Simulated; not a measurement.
# Charge state −1 of H_O in Na2WO4 (Fd-3m)

Aim: the structure, spin and electronic states of H_O in Na2WO4 (Fd-3m) with charge −1. The model is a cell of 56 host atoms with 1 O taken out and 1 H put in.

Main program and level: unnamed code; plane-wave PAW DFT, PBEsol; relaxation and single points of a defect supercell at fixed charge in a uniform background.

**1. The structure**

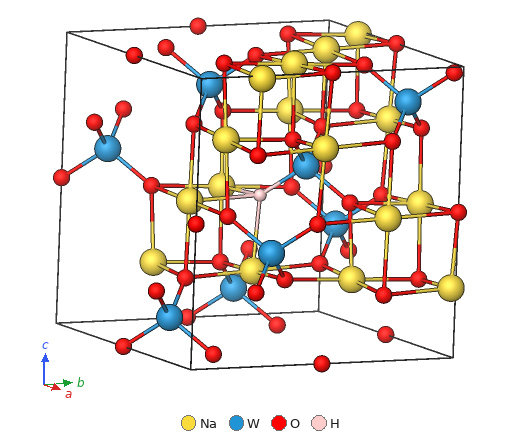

The starting structure, seen slightly off an axis (sodium yellow, tungsten blue, oxygen red, hydrogen pink). Bonds to atoms that aren't drawn are left out. Some periodic images of atoms are drawn too.

The cell holds 56 atoms: 16 Na, 8 W, 31 O and 1 H. Its edges and angles: a = 9.109 Å, b = 9.109 Å, c = 9.109 Å, α = 90.0°, β = 90.0°, γ = 90.0°. It derives from Na2WO4 (space group Fd-3m). Nearest the centre at fractional (0.387, 0.387, 0.387): H53 at 0.00 Å, W24 at 1.79 Å, Na9 at 2.39 Å, Na1 at 2.39 Å, Na5 at 2.39 Å, O42 at 2.92 Å, O47 at 2.92 Å, O52 at 2.92 Å. The cell carries charge −1.

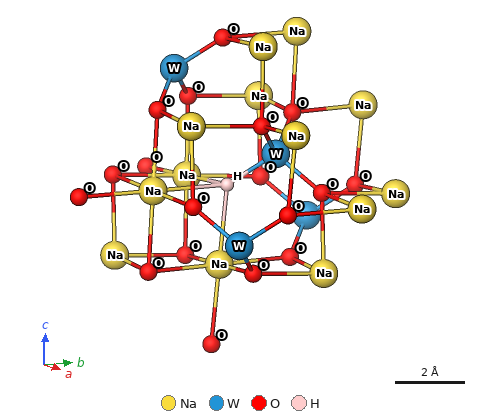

The atoms within 5 Å of the centre.

Screening for the image-charge correction: ε∞ = 2.87, ε0 = 6.09, from a response run on this crystal (DFPT, PBEsol) at that run's own cell.

The cell's shortest repeat is 9.1 Å.

**2. Relaxation, PBEsol**

Each atom starts 0.05 Å or so off its site in a random direction: a symmetric start keeps its symmetry, and would miss off-centre moves and Jahn–Teller distortions. Forces are taken at the zone centre alone. The cell holds 1 electron more than the neutral one, with a uniform background that keeps it neutral on the whole.

File qm1.relax_smeared/input.yaml:

```yaml
crystal:
  lattice:
    - [9.1091061, 0.0, 0.0]
    - [0.0, 9.1091061, 0.0]
    - [0.0, 0.0, 9.1091061]
  atoms:
    - { symbol: Na, position: [0.125, 0.375, 0.375] }
    - { symbol: Na, position: [0.125, 0.875, 0.875] }
    - { symbol: Na, position: [0.625, 0.375, 0.875] }
    - { symbol: Na, position: [0.625, 0.875, 0.375] }
    - { symbol: Na, position: [0.375, 0.125, 0.375] }
    - { symbol: Na, position: [0.375, 0.625, 0.875] }
    - { symbol: Na, position: [0.875, 0.125, 0.875] }
    - { symbol: Na, position: [0.875, 0.625, 0.375] }
    - { symbol: Na, position: [0.375, 0.375, 0.125] }
    - { symbol: Na, position: [0.375, 0.875, 0.625] }
    - { symbol: Na, position: [0.875, 0.375, 0.625] }
    - { symbol: Na, position: [0.875, 0.875, 0.125] }
    - { symbol: Na, position: [0.125, 0.125, 0.125] }
    - { symbol: Na, position: [0.125, 0.625, 0.625] }
    - { symbol: Na, position: [0.625, 0.125, 0.625] }
    - { symbol: Na, position: [0.625, 0.625, 0.125] }
    - { symbol: W, position: [0.25, 0.25, 0.75] }
    - { symbol: W, position: [0.25, 0.75, 0.25] }
    - { symbol: W, position: [0.75, 0.25, 0.25] }
    - { symbol: W, position: [0.75, 0.75, 0.75] }
    - { symbol: W, position: [0.0, 0.0, 0.5] }
    - { symbol: W, position: [0.0, 0.5, 0.0] }
    - { symbol: W, position: [0.5, 0.0, 0.0] }
    - { symbol: W, position: [0.5, 0.5, 0.5] }
    - { symbol: O, position: [0.36328797, 0.13671203, 0.63671203] }
    - { symbol: O, position: [0.36328797, 0.63671203, 0.13671203] }
    - { symbol: O, position: [0.86328797, 0.13671203, 0.13671203] }
    - { symbol: O, position: [0.86328797, 0.63671203, 0.63671203] }
    - { symbol: O, position: [0.13671203, 0.36328797, 0.63671203] }
    - { symbol: O, position: [0.13671203, 0.86328797, 0.13671203] }
    - { symbol: O, position: [0.63671203, 0.36328797, 0.13671203] }
    - { symbol: O, position: [0.63671203, 0.86328797, 0.63671203] }
    - { symbol: O, position: [0.13671203, 0.13671203, 0.86328797] }
    - { symbol: O, position: [0.13671203, 0.63671203, 0.36328797] }
    - { symbol: O, position: [0.63671203, 0.13671203, 0.36328797] }
    - { symbol: O, position: [0.63671203, 0.63671203, 0.86328797] }
    - { symbol: O, position: [0.36328797, 0.36328797, 0.86328797] }
    - { symbol: O, position: [0.36328797, 0.86328797, 0.36328797] }
    - { symbol: O, position: [0.86328797, 0.36328797, 0.36328797] }
    - { symbol: O, position: [0.86328797, 0.86328797, 0.86328797] }
    - { symbol: O, position: [0.38671203, 0.11328797, 0.11328797] }
    - { symbol: O, position: [0.38671203, 0.61328797, 0.61328797] }
    - { symbol: O, position: [0.88671203, 0.11328797, 0.61328797] }
    - { symbol: O, position: [0.88671203, 0.61328797, 0.11328797] }
    - { symbol: O, position: [0.11328797, 0.38671203, 0.11328797] }
    - { symbol: O, position: [0.11328797, 0.88671203, 0.61328797] }
    - { symbol: O, position: [0.61328797, 0.38671203, 0.61328797] }
    - { symbol: O, position: [0.61328797, 0.88671203, 0.11328797] }
    - { symbol: O, position: [0.11328797, 0.11328797, 0.38671203] }
    - { symbol: O, position: [0.11328797, 0.61328797, 0.88671203] }
    - { symbol: O, position: [0.61328797, 0.11328797, 0.88671203] }
    - { symbol: O, position: [0.61328797, 0.61328797, 0.38671203] }
    - { symbol: H, position: [0.38671203, 0.38671203, 0.38671203] }
    - { symbol: O, position: [0.38671203, 0.88671203, 0.88671203] }
    - { symbol: O, position: [0.88671203, 0.38671203, 0.88671203] }
    - { symbol: O, position: [0.88671203, 0.88671203, 0.38671203] }
  host:
    repeats: [1, 1, 1]
    atoms:
      - { symbol: Na, position: [0.125, 0.375, 0.375] }
      - { symbol: Na, position: [0.125, 0.875, 0.875] }
      # ... 54 more atoms of the perfect host
total_charge: -1
basis:
  ecutwfc: 420
  xc_grid: 2
hamiltonian:
  xc: pbesol
kpoints:
  mp_grid: { grid: [1, 1, 1] }
scf:
  occupations: { method: fermi_dirac, width: 0.01 }
  max_iter: 100
output:
  forces: true
  charged_corrections:
    epsilon: 2.87
    static_epsilon: 6.09
    defect_position: [0.386712, 0.386712, 0.386712]
relax:
  f_tol: 0.01
  max_steps: 80
  random_displacement: { amplitude: 0.05, seed: 7064 }
checkpoint:
  write: "../qm1.relax_smeared.run"
  compress: false
  write_wavefunctions: true
  write_every: 100000
```

Launch:

```console
> dft run input.yaml --threads 4 --pin off --max-ram 7536MiB --backend cpu --events-out ev --progress --plain --runs-dir out
```

Numbers of over 12 decimals in the logs are rounded to 6 here.

What it wrote:

```text
[... repeated set-up lines and file paths are left out, and long positions are rounded to six places ...]
Engine: dft, aarch64-unknown-linux-gnu
Pseudopotentials: kind: paw
Pseudopotential: Na, paw, valence charge 9, recommended cutoff 420 eV (normal), Na.paw
Pseudopotential: W, paw, valence charge 14, recommended cutoff 420 eV (normal), W.paw
Pseudopotential: O, paw, valence charge 6, recommended cutoff 420 eV (normal), O.paw
Pseudopotential: H, paw, valence charge 1, recommended cutoff 420 eV (normal), H.paw
Functional definition: PBEsol
  exchange = pbesol_x
  correlation = pbesol_c
Crystal: 56 atoms, lattice volume = 755.835 Å³
Basis set: ecut = 420 eV, 14771 PW (Γ), exchange–correlation on 128×128×128 points (8 copies of the dense FFT grid, shifted against one another)
Bands: 278, of which v1, the nominal top of the filled ones, is band 222 counted from 1 (221 counted from 0)
Symmetry: 1 space group operations
k-points: 1
Non-local potential: Na, projectors of the file, l = 0: 3, l = 1: 2, l = 2: 1
Non-local potential: W, projectors of the file, l = 0: 3, l = 1: 2, l = 2: 2, l = 3: 1
Non-local potential: O, projectors of the file, l = 0: 2, l = 1: 2, l = 2: 1
Non-local potential: H, projectors of the file, l = 0: 2, l = 1: 1
PAW form: soft (Blöchl's): semilocal exchange-correlation on the pseudo side does not see the compensation charge
PAW frozen core: Na, regenerated for the run's functional, and the local potential with it (the file was generated under x = pbe(κ = 0.804, μ = 0.219515), c = pbe(β = 0.066725))
PAW frozen core: W, regenerated for the run's functional, and the local potential with it (the file was generated under x = pbe(κ = 0.804, μ = 0.219515), c = pbe(β = 0.066725))
PAW frozen core: O, regenerated for the run's functional, and the local potential with it (the file was generated under x = pbe(κ = 0.804, μ = 0.219515), c = pbe(β = 0.066725))
PAW one-centre angular grid: Na, 110 points (default); XC on 64 Gauss nodes
PAW one-centre angular grid: W, 590 points (default); XC on 64 Gauss nodes
PAW one-centre angular grid: O, 110 points (default); XC on 64 Gauss nodes
PAW one-centre angular grid: H, 110 points (default); XC on 64 Gauss nodes
Initial density: superposition of atomic densities (neutral atoms scaled as one to the charged cell's electrons: chi_scale 0, normalization atom), corrected by the library's trained network
Initial wavefunctions: pseudopotential atomic-orbital guess
Functional: x = pbesol(κ = 0.804, μ = 0.123457), c = pbesol(β = 0.046)
SCF iter   1: F=—  HF=-123096.040950 eV  |F-HF|=—  |Δ(HF+E_count)|=         —  Δρ=2.69e-2  dr2=9.33e0  ethr=1.77e-3  ⟨swp⟩=6.0  Hψ=917  notcnv=0  defer=41
preconditioner: auto → LDOS  [insulator: Δε(μ)=0.082 eV  Ē_g=16.183 eV  σ=0.010 eV  W_gap=0.97  n_scr=202 (ndim 8)  ℏωp=25.2 eV  f_vac=0.048  D(μ)=6.51/eV (n_scr^D=26)  ε∞_Penn≈3.4  β→1.0]
SCF iter   2: F=—  HF=-123099.151962 eV  |F-HF|=—  |Δ(HF+E_count)|=    3.11e0  Δρ=4.77e-2  dr2=2.46e1  ethr=1.77e-3  ⟨swp⟩=3.0  Hψ=549  notcnv=0  defer=46  recentre
SCF iter   3: F=—  HF=-123094.612758 eV  |F-HF|=—  |Δ(HF+E_count)|=    4.54e0  Δρ=2.16e-2  dr2=4.36e0  ethr=1.77e-3  ⟨swp⟩=3.0  Hψ=462  notcnv=0  defer=41
SCF iter   4: F=—  HF=-123094.199587 eV  |F-HF|=—  |Δ(HF+E_count)|=   4.13e-1  Δρ=1.25e-2  dr2=1.77e0  ethr=9.82e-4  ⟨swp⟩=2.0  Hψ=321  notcnv=0  defer=45
SCF iter   5: F=—  HF=-123094.321106 eV  |F-HF|=—  |Δ(HF+E_count)|=   1.22e-1  Δρ=1.17e-2  dr2=4.05e0  ethr=4.00e-4  ⟨swp⟩=2.0  Hψ=298  notcnv=0  defer=47  recentre
SCF iter   6: F=—  HF=-123094.112460 eV  |F-HF|=—  |Δ(HF+E_count)|=   2.09e-1  Δρ=7.64e-3  dr2=8.18e-1  ethr=4.00e-4  ⟨swp⟩=2.0  Hψ=326  notcnv=0  defer=41
SCF iter   7: F=—  HF=-123094.086702 eV  |F-HF|=—  |Δ(HF+E_count)|=   2.58e-2  Δρ=5.20e-3  dr2=1.53e-1  ethr=1.84e-4  ⟨swp⟩=2.0  Hψ=238  notcnv=0  defer=41
SCF iter   8: F=—  HF=-123094.079444 eV  |F-HF|=—  |Δ(HF+E_count)|=   7.26e-3  Δρ=1.87e-3  dr2=3.04e-2  ethr=3.45e-5  ⟨swp⟩=2.0  Hψ=238  notcnv=0  defer=41
SCF iter   9: F=—  HF=-123094.080184 eV  |F-HF|=—  |Δ(HF+E_count)|=   7.40e-4  Δρ=2.83e-3  dr2=5.79e-2  ethr=6.86e-6  ⟨swp⟩=2.0  Hψ=252  notcnv=0  defer=41
SCF iter  10: F=—  HF=-123094.078500 eV  |F-HF|=—  |Δ(HF+E_count)|=   1.68e-3  Δρ=1.38e-3  dr2=3.47e-2  ethr=6.86e-6  ⟨swp⟩=2.0  Hψ=297  notcnv=0  defer=41
SCF iter  11: F=—  HF=-123094.078787 eV  |F-HF|=—  |Δ(HF+E_count)|=   2.86e-4  Δρ=1.86e-3  dr2=9.58e-2  ethr=6.86e-6  ⟨swp⟩=2.0  Hψ=249  notcnv=0  defer=41  recentre
SCF iter  12: F=—  HF=-123094.080295 eV  |F-HF|=—  |Δ(HF+E_count)|=   1.51e-3  Δρ=2.77e-3  dr2=1.99e-1  ethr=6.86e-6  ⟨swp⟩=2.0  Hψ=249  notcnv=0  defer=41
SCF iter  13: F=—  HF=-123094.077293 eV  |F-HF|=—  |Δ(HF+E_count)|=   3.00e-3  Δρ=6.05e-4  dr2=7.30e-3  ethr=6.86e-6  ⟨swp⟩=2.0  Hψ=249  notcnv=0  defer=41
SCF iter  14: F=—  HF=-123094.077124 eV  |F-HF|=—  |Δ(HF+E_count)|=   1.69e-4  Δρ=5.22e-4  dr2=3.84e-3  ethr=1.64e-6  ⟨swp⟩=2.0  Hψ=239  notcnv=0  defer=41
SCF iter  15: F=—  HF=-123094.077106 eV  |F-HF|=—  |Δ(HF+E_count)|=   1.81e-5  Δρ=4.29e-4  dr2=2.08e-3  ethr=8.66e-7  ⟨swp⟩=1.0  Hψ=237  notcnv=0  defer=41
SCF iter  16: F=—  HF=-123094.084444 eV  |F-HF|=—  |Δ(HF+E_count)|=   7.34e-3  Δρ=6.02e-4  dr2=2.28e-3  ethr=4.69e-7  ⟨swp⟩=2.0  Hψ=279  notcnv=0  defer=41
SCF iter  17: F=—  HF=-123094.084335 eV  |F-HF|=—  |Δ(HF+E_count)|=   1.09e-4  Δρ=2.80e-4  dr2=7.37e-4  ethr=4.69e-7  ⟨swp⟩=2.0  Hψ=239  notcnv=0  defer=41
SCF iter  18: F=—  HF=-123094.084324 eV  |F-HF|=—  |Δ(HF+E_count)|=   1.05e-5  Δρ=2.80e-4  dr2=7.16e-4  ethr=1.66e-7  ⟨swp⟩=1.0  Hψ=237  notcnv=0  defer=41
SCF iter  19: F=—  HF=-123094.084310 eV  |F-HF|=—  |Δ(HF+E_count)|=   1.45e-5  Δρ=2.15e-4  dr2=4.42e-4  ethr=1.61e-7  ⟨swp⟩=2.0  Hψ=238  notcnv=0  defer=41
SCF iter  20: F=—  HF=-123094.084295 eV  |F-HF|=—  |Δ(HF+E_count)|=   1.47e-5  Δρ=1.77e-4  dr2=3.09e-4  ethr=9.95e-8  ⟨swp⟩=2.0  Hψ=239  notcnv=0  defer=41
SCF iter  21: F=—  HF=-123094.084281 eV  |F-HF|=—  |Δ(HF+E_count)|=   1.42e-5  Δρ=1.38e-4  dr2=1.79e-4  ethr=6.96e-8  ⟨swp⟩=2.0  Hψ=239  notcnv=0  defer=41
SCF iter  22: F=—  HF=-123094.084269 eV  |F-HF|=—  |Δ(HF+E_count)|=   1.14e-5  Δρ=1.07e-4  dr2=1.15e-4  ethr=4.03e-8  ⟨swp⟩=2.0  Hψ=239  notcnv=0  defer=41
SCF iter  23: F=—  HF=-123094.084258 eV  |F-HF|=—  |Δ(HF+E_count)|=   1.17e-5  Δρ=8.21e-5  dr2=6.05e-5  ethr=2.58e-8  ⟨swp⟩=2.0  Hψ=300  notcnv=0  defer=41
SCF iter  24: F=—  HF=-123094.084253 eV  |F-HF|=—  |Δ(HF+E_count)|=   5.09e-6  Δρ=6.25e-5  dr2=4.52e-5  ethr=1.36e-8  ⟨swp⟩=2.0  Hψ=333  notcnv=0  defer=41
[...]
relax step   2: F+E_penalty+E_count = -123095.31487583 eV  Δ(F+E_penalty+E_count) = -1.231e0 eV  max|allowed force component| = 8.679e-1 eV/Å  Δτ_max = 0.1941 Å  (11 SCF iters, dr2 threshold 1.00e-4 eV, accepted)
relax step   3: F+E_penalty+E_count = -123095.62202868 eV  Δ(F+E_penalty+E_count) = -3.072e-1 eV  max|allowed force component| = 6.038e-1 eV/Å  Δτ_max = 0.1949 Å  (12 SCF iters, dr2 threshold 4.71e-5 eV, accepted)
relax step   4: F+E_penalty+E_count = -123095.93797636 eV  Δ(F+E_penalty+E_count) = -3.159e-1 eV  max|allowed force component| = 8.495e-1 eV/Å  Δτ_max = 0.1957 Å  (9 SCF iters, dr2 threshold 2.28e-5 eV, accepted)
relax step   5: F+E_penalty+E_count = -123096.20927965 eV  Δ(F+E_penalty+E_count) = -2.713e-1 eV  max|allowed force component| = 6.527e-1 eV/Å  Δτ_max = 0.1954 Å  (7 SCF iters, dr2 threshold 1.00e-4 eV, accepted)
relax step   6: F+E_penalty+E_count = -123096.37002246 eV  Δ(F+E_penalty+E_count) = -1.607e-1 eV  max|allowed force component| = 4.064e-1 eV/Å  Δτ_max = 0.1950 Å  (6 SCF iters, dr2 threshold 1.00e-4 eV, accepted)
relax step   7: F+E_penalty+E_count = -123096.47636640 eV  Δ(F+E_penalty+E_count) = -1.063e-1 eV  max|allowed force component| = 3.125e-1 eV/Å  Δτ_max = 0.1977 Å  (6 SCF iters, dr2 threshold 6.40e-5 eV, accepted)
relax step   8: F+E_penalty+E_count = -123096.57520881 eV  Δ(F+E_penalty+E_count) = -9.884e-2 eV  max|allowed force component| = 2.565e-1 eV/Å  Δτ_max = 0.1952 Å  (6 SCF iters, dr2 threshold 3.79e-5 eV, accepted)
relax step   9: F+E_penalty+E_count = -123096.67179188 eV  Δ(F+E_penalty+E_count) = -9.658e-2 eV  max|allowed force component| = 2.751e-1 eV/Å  Δτ_max = 0.1955 Å  (7 SCF iters, dr2 threshold 3.89e-5 eV, accepted)
relax step  10: F+E_penalty+E_count = -123096.70821174 eV  Δ(F+E_penalty+E_count) = -3.642e-2 eV  max|allowed force component| = 1.923e-1 eV/Å  Δτ_max = 0.1951 Å  (7 SCF iters, dr2 threshold 5.10e-5 eV, accepted)
relax step  11: F+E_penalty+E_count = -123096.71971890 eV  Δ(F+E_penalty+E_count) = -1.151e-2 eV  max|allowed force component| = 1.249e-1 eV/Å  Δτ_max = 0.0374 Å  (6 SCF iters, dr2 threshold 1.81e-5 eV, accepted)
relax step  12: F+E_penalty+E_count = -123096.72146431 eV  Δ(F+E_penalty+E_count) = -1.745e-3 eV  max|allowed force component| = 7.286e-2 eV/Å  Δτ_max = 0.0179 Å  (6 SCF iters, dr2 threshold 6.59e-6 eV, accepted)
relax step  13: F+E_penalty+E_count = -123096.72262624 eV  Δ(F+E_penalty+E_count) = -1.162e-3 eV  max|allowed force component| = 4.871e-2 eV/Å  Δτ_max = 0.0189 Å  (6 SCF iters, dr2 threshold 1.81e-6 eV, accepted)
relax step  14: F+E_penalty+E_count = -123096.72281602 eV  Δ(F+E_penalty+E_count) = -1.898e-4 eV  max|allowed force component| = 1.892e-2 eV/Å  Δτ_max = 0.0041 Å  (5 SCF iters, dr2 threshold 8.07e-7 eV, accepted)
SCF iter   1: F=—  HF=-123096.718968 eV  |F-HF|=—  |Δ(HF+E_count)|=         —  Δρ=1.44e-4  dr2=1.01e-4  ethr=1.85e-7  ⟨swp⟩=4.0  Hψ=624  notcnv=0  defer=40
SCF iter   2: F=—  HF=-123096.719020 eV  |F-HF|=—  |Δ(HF+E_count)|=   5.20e-5  Δρ=7.84e-5  dr2=2.67e-5  ethr=2.28e-8  ⟨swp⟩=2.0  Hψ=417  notcnv=0  defer=40
SCF iter   3: F=—  HF=-123096.722860 eV  |F-HF|=—  |Δ(HF+E_count)|=   3.84e-3  Δρ=4.19e-5  dr2=1.07e-5  ethr=6.02e-9  ⟨swp⟩=2.0  Hψ=452  notcnv=0  defer=40
SCF iter   4: F=—  HF=-123096.722858 eV  |F-HF|=—  |Δ(HF+E_count)|=   1.88e-6  Δρ=8.41e-6  dr2=4.39e-7  ethr=2.41e-9  ⟨swp⟩=2.0  Hψ=412  notcnv=0  defer=40
SCF iter   5: F=—  HF=-123096.722858 eV  |F-HF|=—  |Δ(HF+E_count)|=   1.45e-7  Δρ=5.74e-6  dr2=2.42e-7  ethr=2.25e-11  ⟨swp⟩=5.0  Hψ=845  notcnv=0
SCF iter   6: F=-123096.722858 eV  HF=-123096.722858 eV  |F-HF|=9.97e-9  |Δ(HF+E_count)|=   1.41e-8  Δρ=2.09e-6  dr2=3.36e-8  ethr=2.25e-11  ⟨swp⟩=2.0  Hψ=862  notcnv=0
SCF 15 converged in 6 iterations: F = -123096.722858 eV  dr2 = 3.36e-8
relax step  15: F+E_penalty+E_count = -123096.72285827 eV  Δ(F+E_penalty+E_count) = -4.225e-5 eV  max|allowed force component| = 4.292e-3 eV/Å  Δτ_max = 0.0025 Å  (6 SCF iters, accepted)
NSCF: frozen V_eff on 1 k-points
the band table was solved once a step of the walk had ended and its energy, with any forces and stress, was formed, with the checks that follow a solve (979 applications of the Hamiltonian). They found nothing against the state; [...]
SCF converged after 6 iterations
Free energy (F): -123096.722858 eV
Harris-Foulkes:  -123096.722858 eV  (|F-HF|=9.97e-9)
Internal energy: -123096.722858 eV  (E = F + TS)
E sigma→0 (E₀):  -123096.722858 eV
Fermi energy:    8.588522 eV
--- Per-component energies (eV) ---
  E_band       = -5811.430389
  E_kinetic    = 10945.316027
  E_local      = -40264.459757  (includes V_loc(G=0)·N_el)
  E_nonlocal   = 3377.270610
  E_hartree    = 14232.492355
  E_xc         = -4994.650652
  E_vxc        = -5598.972576  (∫ρ·V_xc dr)
  E_paw        = -76260.335655  (= ΣΔE_a)
  E_vpaw       = -2735.647245  (= ΣTr[D̂ρ^β])
  E_aug_tail   = 0.075125  (compensation charges beyond the density's cutoff)
  E_ewald      = -30136.174273
  E_core_change = 3.743363  (= ΣΔE_core)
  E_smearing   = -0.000000  (= −TS)
  E_closure    = 0.000000  (closes the sum)
  E_deformation_potential = -14.147509  (in the stress; not in F)
  Σ components = -123096.722858   (vs F -123096.722858, Δ=0.00e0)
--- Forces (eV/Å), atoms counted from 1 ---
  atom   1  Na     0.00063347     0.00063330     0.00121233
  atom   2  Na     0.00011398     0.00016052    -0.00003832
  [... 2 atoms left out ...]
  atom   5  Na     0.00028084     0.00040659     0.00107789
  [... 3 atoms left out ...]
  atom   9  Na    -0.00053298    -0.00032213     0.00033869
  [... 14 atoms left out ...]
  atom  24  W     -0.00165882    -0.00252919     0.00429564
  atom  25  O     -0.00002161     0.00151732    -0.00140532
  atom  26  O     -0.00047528     0.00026343     0.00005758
  [... 15 atoms left out ...]
  atom  42  O     -0.00118539     0.00072263    -0.00043056
  [... 4 atoms left out ...]
  atom  47  O     -0.00003713    -0.00097348    -0.00146641
  [... 4 atoms left out ...]
  atom  52  O      0.00281849     0.00280886    -0.00281609
  atom  53  H     -0.00001591    -0.00130935     0.00047582
  [... 3 atoms left out ...]
  max |Σ_I F_I| component: 2.30e-4 eV/Å
--- Charged-cell corrections in eV (Makov–Payne, q = -1.000 e, ε = 6.090) ---
  F (periodic)     = -123096.722858  (uncorrected; the corrections below are reported, never added to it)
  E_corr1          = +0.368242  (monopole, q²α_M/2εL)
  F Makov-Payne    = -123096.354616  (F + E_corr1; no measured alignment; for a localised charge, not one spread in a band: unchecked)
  no potential alignment in this run, which stands beside a crystal: run the host's input off dft write-host-input, and read the two finished runs by dft place-levels (neither reads a slab, a wire or a sheet, whose cell leaves a vacuum)
--- Band table (eV) ---
  k-point 0: bands = ["-68.7000", "-68.7000", "-68.6925", "-68.6805", [... 270 left out ...] "14.2753", "14.2983", "14.3198", "14.3242"]
--- Relaxed structure (15 steps of the walk, 15 accepted, 0 SCFs on fresh bases) ---
  F+E_penalty+E_count = -123096.72285827 eV   max|allowed force component| = 4.292e-3 eV/Å
  atoms:
    - { symbol: Na, position: [0.120641, 0.375579, 0.373445] }
    - { symbol: Na, position: [0.126946, 0.879041, 0.866483] }
    [... 2 atoms left out ...]
    - { symbol: Na, position: [0.377164, 0.119101, 0.373445] }
    [... 3 atoms left out ...]
    - { symbol: Na, position: [0.376804, 0.375232, 0.110477] }
    [... 14 atoms left out ...]
    - { symbol: W, position: [0.511511, 0.509952, 0.526053] }
    - { symbol: O, position: [0.363146, 0.122441, 0.629471] }
    - { symbol: O, position: [0.360934, 0.633585, 0.130059] }
    [... 15 atoms left out ...]
    - { symbol: O, position: [0.378005, 0.629573, 0.611153] }
    [... 4 atoms left out ...]
    - { symbol: O, position: [0.631112, 0.376436, 0.611176] }
    [... 4 atoms left out ...]
    - { symbol: O, position: [0.613157, 0.611587, 0.387087] }
    - { symbol: H, position: [0.372572, 0.371081, 0.574013] }
    [... 3 atoms left out ...]
```

Run time: 59 s. Hardware: 4 threads of Arm Neoverse V2, shared host; peak memory 0.95 GiB; 3.6 min of CPU time.

(Part 1 of 2 ends here.)

[Logs are printed without paths, hosts, clocks, repeated set-up lines and the standing remarks that a program may print on its own settings, such as how far it seeks lower states.]

[Hosts, paths, dates, database ids (printed as entryN), source tags and the programs' standing remarks are cut or masked in the printed files.]

[A defect's name tells the site on which it was built; relaxed atoms can leave that site.]

[For some hosts the program warned that the k-mesh of the response run may be too coarse for force constants and the static dielectric constant; such warnings are not shown here.]
